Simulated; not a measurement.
Field-gradient calculation, with input and output: Ti

Ti (Im-3m, 1 atom in the cell), computed with DFT, PBE, PAW with the program's default frozen-core files, scalar-relativistic, no spin polarisation.

The structure derives from an entry of the Crystallography Open Database. Its volume is 0.95 times that of the source entry. It belongs to a series of runs on one base structure; here: volume scaled by 0.95, PAW files. Figures and captions count atoms from 1; the log counts them from 0 in places.

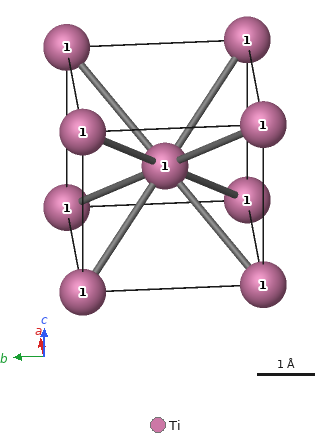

**Figure 1.** The structure (ball-and-stick view of the cell 2 times as large as that of the calculation, set on its symmetry axes, seen at an oblique angle; atoms are numbered from 1 in the order of the input). Near neighbours in the crystal (not all of them lie inside the picture): Ti has 8 Ti at 2.79 Å.

### Input
```yaml
crystal:
  lattice:
    - [-1.6131810665, 1.6131810665, 1.6131810665]
    - [1.6131810665, -1.6131810665, 1.6131810665]
    - [1.6131810665, 1.6131810665, -1.6131810665]
  atoms:
    - { symbol: Ti, position: [0.0, 0.0, 0.0] }
kpoints:
  mp_grid: { grid: [14, 14, 14] }
scf:
  occupations: { method: fermi_dirac, width: 0.05 }
hamiltonian:
  xc: pbe
  pseudopotentials: { kind: paw }
output:
  forces: true
  stress: true
  eigenvalues: true
  efg: { contact_densities: true }
  write_density: true
  write_potential: true
  elf: true
  volumetric_format: npy
```

Machine: 1 thread of Arm Neoverse V1, 112 GiB of memory available, shared host.

Command:
```bash
dft run input.yaml --threads 1 --pin off --max-ram 3072MiB --backend cpu --events-out ev --progress --plain --runs-dir out
```

### What the program printed
```
Engine: dft, aarch64-unknown-linux-gnu
Pseudopotentials: kind: paw
Pseudopotential: Ti, paw, valence charge 12, recommended cutoff 420 eV (normal), Ti.paw
Functional definition: PBE
  parameter kappa = 0.804
  parameter beta = 0.06672455060314922
  exchange = pbe_x(kappa = kappa, mu = beta*pi^2/3)
  correlation = pbe_c(beta = beta)
Crystal: 1 atoms, lattice volume = 16.792 Å³
Basis set: ecut = 420 eV, 321 PW (Γ), exchange–correlation on 40×40×40 points (8 copies of the dense FFT grid, shifted against one another)
Bands: 10, of which v1, the nominal top of the filled ones, is band 6 counted from 1 (5 counted from 0)
Symmetry: 48 space group operations
Space group: Im-3m (ITA 229), of the structure as read, at distance tolerance 2.6e-5 Å
k-points: 104 of 2744
Non-local potential: Ti, projectors of the file, l = 0: 3, l = 1: 2, l = 2: 3, l = 3: 1
PAW form: soft (Blöchl's): semilocal exchange-correlation on the pseudo side does not see the compensation charge
PAW one-centre angular grid: Ti, 590 points (default); XC on 64 Gauss nodes
Initial density: superposition of atomic densities (neutral atoms: chi_scale 0, normalization atom), corrected by the library's trained network
Initial wavefunctions: pseudopotential atomic-orbital guess
Functional: x = pbe(κ = 0.804, μ = 0.2195149727645171), c = pbe(β = 0.06672455060314922)
SCF iter   1: F=—  HF=-2499.560181 eV  |F-HF|=—  |Δ(HF+E_count)|=         —  Δρ=2.07e-3  dr2=5.17e-4  ethr=1.77e-3  ⟨swp⟩=4.3  Hψ=5488  notcnv=0
preconditioner: auto → none  [metal: Δε(μ)=0.002 eV  Ē_g=4.261 eV  σ=0.050 eV  W_gap=0.01  n_scr=0 (ndim 8)  ℏωp=18.1 eV  f_vac=0.000  D(μ)=2.40/eV (n_scr^D=42)]
SCF iter   2: F=—  HF=-2499.559991 eV  |F-HF|=—  |Δ(HF+E_count)|=   1.89e-4  Δρ=1.05e-3  dr2=6.45e-5  ethr=4.31e-6  ⟨swp⟩=2.0  Hψ=2380  notcnv=0
SCF iter   3: F=—  HF=-2499.559998 eV  |F-HF|=—  |Δ(HF+E_count)|=   7.06e-6  Δρ=4.77e-4  dr2=1.00e-5  ethr=5.38e-7  ⟨swp⟩=2.1  Hψ=1546  notcnv=0
SCF iter   4: F=—  HF=-2499.560011 eV  |F-HF|=—  |Δ(HF+E_count)|=   1.31e-5  Δρ=1.47e-4  dr2=1.01e-6  ethr=8.37e-8  ⟨swp⟩=1.8  Hψ=1203  notcnv=0
iter 5 did not close the SCF: its close was put off for the readings that it lacked (scf_convergence_deferred on its scf_iter line)
SCF iter   5: F=-2499.560013 eV  HF=-2499.560013 eV  |F-HF|=2.50e-8  |Δ(HF+E_count)|=   1.35e-6  Δρ=2.07e-5  dr2=1.98e-8  ethr=8.40e-9  ⟨swp⟩=2.0  Hψ=1240  notcnv=0
SCF iter   6: F=-2499.560013 eV  HF=-2499.560013 eV  |F-HF|=1.46e-10  |Δ(HF+E_count)|=   2.83e-8  Δρ=1.47e-6  dr2=8.00e-11  ethr=1.65e-10  ⟨swp⟩=4.0  Hψ=4638  notcnv=0
SCF 1 converged in 6 iterations: F = -2499.560013 eV  dr2 = 8.00e-11
  greatest PAW one-centre occupation: 0.999 electrons in one spin orbital (limit 2), on the Ti atom at site 0 (counted from 0), in its partial waves of l = 0
```

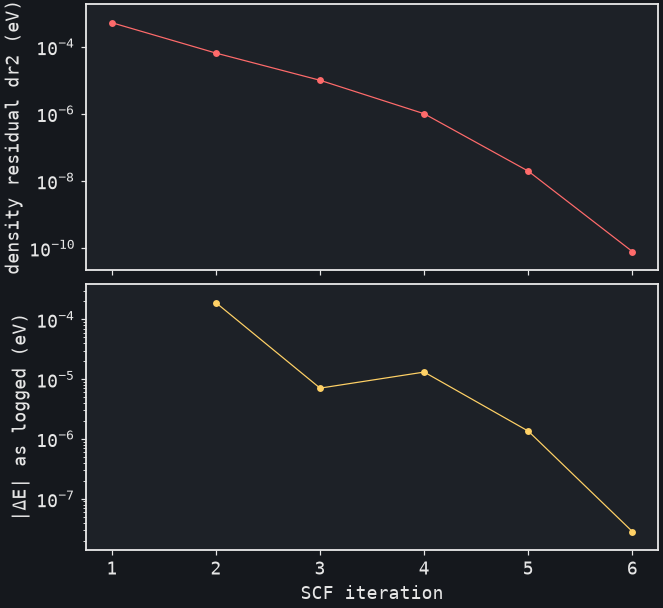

**Figure 2.** Convergence of the self-consistent field: density residual dr2 and size of the energy change against the SCF iteration. The residual falls at every step.

```
SCF converged after 6 iterations
Free energy (F): -2499.560013 eV
Harris-Foulkes:  -2499.560013 eV  (|F-HF|=1.46e-10)
Internal energy: -2499.540645 eV  (E = F + TS)
E sigma→0 (E₀):  -2499.550329 eV
Entropy (-TS):   -0.019368 eV (-19.368 meV/atom)
Fermi energy:    13.648165 eV
--- Per-component energies (eV) ---
  E_band       = -149.809097
  E_kinetic    = 273.563850
  E_local      = -794.875178  (includes V_loc(G=0)·N_el)
  E_nonlocal   = 8.487254
  E_hartree    = 328.358557
  E_xc         = -97.705839
  E_vxc        = -122.266431  (∫ρ·V_xc dr)
  E_paw        = -1047.920913  (= ΣΔE_a)
  E_vpaw       = -171.435701  (= ΣTr[D̂ρ^β])
  E_aug_tail   = 0.000121  (compensation charges beyond the density's cutoff)
  E_ewald      = -1169.448497
  E_smearing   = -0.019368  (= −TS)
  E_closure    = -0.000000  (closes the sum)
  Σ components = -2499.560013   (vs F -2499.560013, Δ=0.00e0)
--- Forces (eV/Å), atoms counted from 1 ---
  atom   1  Ti    -0.00000000    -0.00000000    -0.00000000
  max |Σ_I F_I| component: 1.44e-32 eV/Å
--- Stress (GPa, compression-positive) ---
        3.069168       0.000000       0.000000
        0.000000       3.069168      -0.000000
        0.000000      -0.000000       3.069168
  P = ⅓ Tr σ = 3.0692 GPa (30.692 kbar)
--- PAW observables at the nuclei: V_zz in 10²¹ V/m², potentials from the cell's mean, atoms counted from 1 ---
  atom   1  Ti V_zz =    +0.000000   η = 0.0000   by run symmetry: forbidden
            electrostatic potential = -2531.926318 V   contact ρ = 56791.243301 e/Å³
--- Band table (eV; the first three rows and the last of 104) ---
  k-point 0: bands = ["-42.7615", "-18.5926", "-18.5926", "-18.5926", "7.6648", "14.6809", "14.6809", "14.6809", "16.5175", "16.5175"]
  k-point 1: bands = ["-42.7541", "-18.6316", "-18.6045", "-18.5929", "7.8445", "14.5971", "14.6565", "14.8137", "16.4203", "16.5225"]
  k-point 2: bands = ["-42.7332", "-18.7399", "-18.6377", "-18.5937", "8.3612", "14.3704", "14.5362", "15.1997", "16.2409", "16.5431"]
  k-point 103: bands = ["-42.5039", "-19.1071", "-19.1071", "-19.1071", "11.4350", "11.4350", "17.7559", "17.7559", "17.7559", "22.3041"]
```

### File rho_z.tsv
```
# z_ang	rho[e/angstrom^3]
# format = dft-planar-average/11
# lattice	-1.613181066	1.613181066	1.613181066
# lattice	1.613181066	-1.613181066	1.613181066
# lattice	1.613181066	1.613181066	-1.613181066
# sites	1
# site	22	0.000000000	0.000000000	0.000000000
0.000000	1.527575e0
0.139706	1.472086e0
0.279411	1.311397e0
0.419117	1.069709e0
0.558822	7.961390e-1
0.698528	5.505024e-1
0.838233	3.744638e-1
0.977939	2.738901e-1
1.117645	2.267219e-1
1.257350	2.068853e-1
1.397056	2.011285e-1
1.536761	2.068853e-1
1.676467	2.267219e-1
1.816173	2.738901e-1
1.955878	3.744638e-1
2.095584	5.505024e-1
2.235289	7.961390e-1
2.374995	1.069709e0
2.514700	1.311397e0
2.654406	1.472086e0
```

### File v_z.tsv
```
# z_ang	v_es[eV]	v_tot[eV]
# format = dft-planar-average/11
# xc	pbe
# density_cutoff_ev	1680
# datasets	Ti=:simpson_from_first_knot:soft
# lattice	-1.613181066	1.613181066	1.613181066
# lattice	1.613181066	-1.613181066	1.613181066
# lattice	1.613181066	1.613181066	-1.613181066
# sites	1
# site	22	0.000000000	0.000000000	0.000000000
0.000000	9.630607e-1	-1.211120e1
0.139706	1.194599e0	-1.180871e1
0.279411	1.885640e0	-1.089340e1
0.419117	3.024007e0	-9.380214e0
0.558822	4.576346e0	-7.319222e0
0.698528	6.450094e0	-4.826970e0
0.838233	8.470582e0	-2.163067e0
0.977939	1.038800e1	3.087669e-1
1.117645	1.190701e1	2.196268e0
1.257350	1.278357e1	3.217090e0
1.397056	1.303648e1	3.488137e0
1.536761	1.278357e1	3.217090e0
1.676467	1.190701e1	2.196268e0
1.816173	1.038800e1	3.087669e-1
1.955878	8.470582e0	-2.163067e0
2.095584	6.450094e0	-4.826970e0
2.235289	4.576346e0	-7.319222e0
2.374995	3.024007e0	-9.380214e0
2.514700	1.885640e0	-1.089340e1
2.654406	1.194599e0	-1.180871e1
```

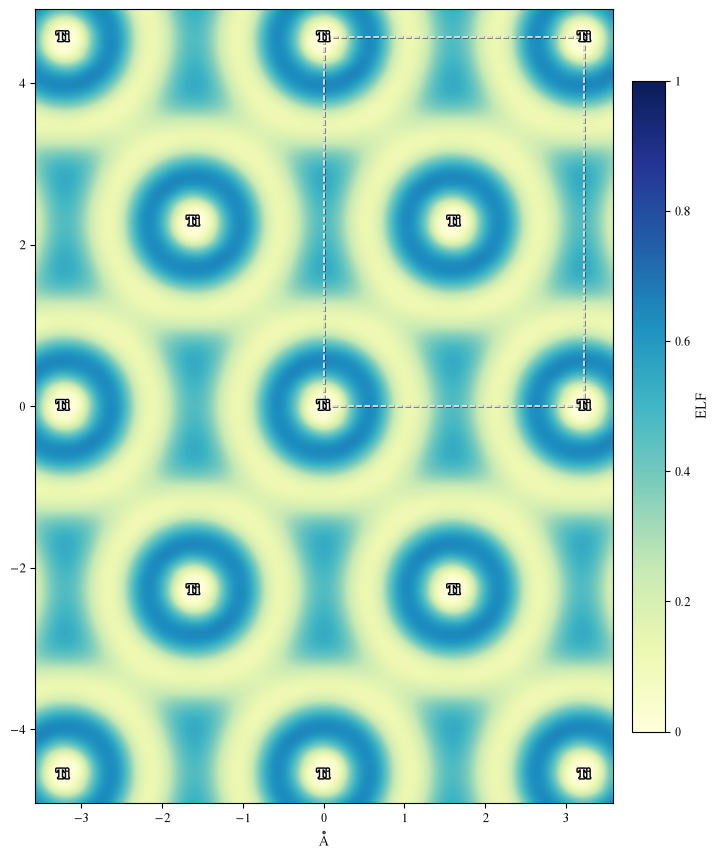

**Figure 3.** ELF on the (11̄0) plane of the conventional cell. Atoms in the plane: Ti. Ti–Ti (2.79 Å): the ELF is about 0.20 at the midpoint (no shared electron pair). The ELF has a maximum of about 0.55 in the space between the atoms. The strong features right at Ti lie inside the PAW spheres (semicore, d or f shells) and say nothing about bonding. Core electrons are frozen (PAW), so the fields are smoothed inside the atomic spheres.

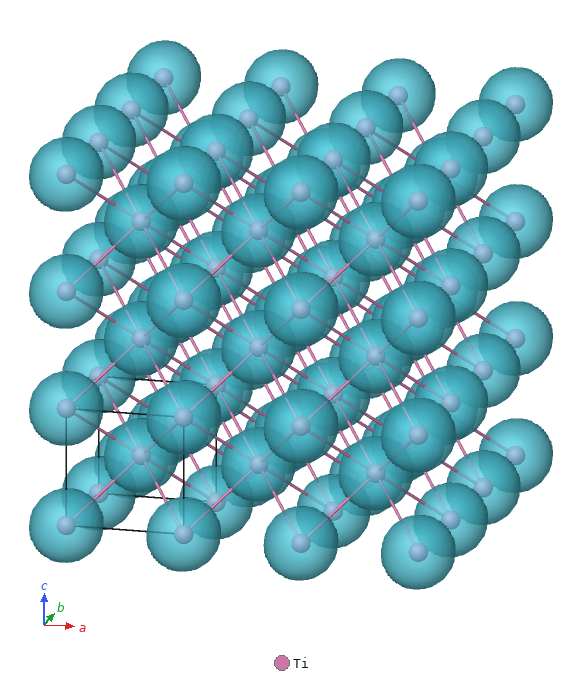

**Figure 4.** Isosurface of the valence charge density (pseudo) at 0.4 e/Å³ (cyan), seen slightly off an axis. Sticks mark near contacts. The outline is the cell set on symmetry axes. At this value the density breaks into separate islands; it holds about 75 % of the electrons treated as valence (semicore included). It is pinched off along the Ti–Ti (2.79 Å) contacts. On the grid the lowest density along these lines, outside the cores, is 0.2 e/Å³ (Ti–Ti, 2.79 Å).

### Key numbers

```csv
quantity,value
outcome,converged
space group (tolerance 0.01 Å),Im-3m (229)
electrons treated,12
free energy,−2499.5600 eV
Fermi energy,13.648 eV
pressure,3.07 GPa
field gradient V_zz (10²¹ V/m²),zero at all sites
largest force (length of the vector),under 0.001 eV/Å
wall time,2.5 s
peak memory,0.33 GiB
```
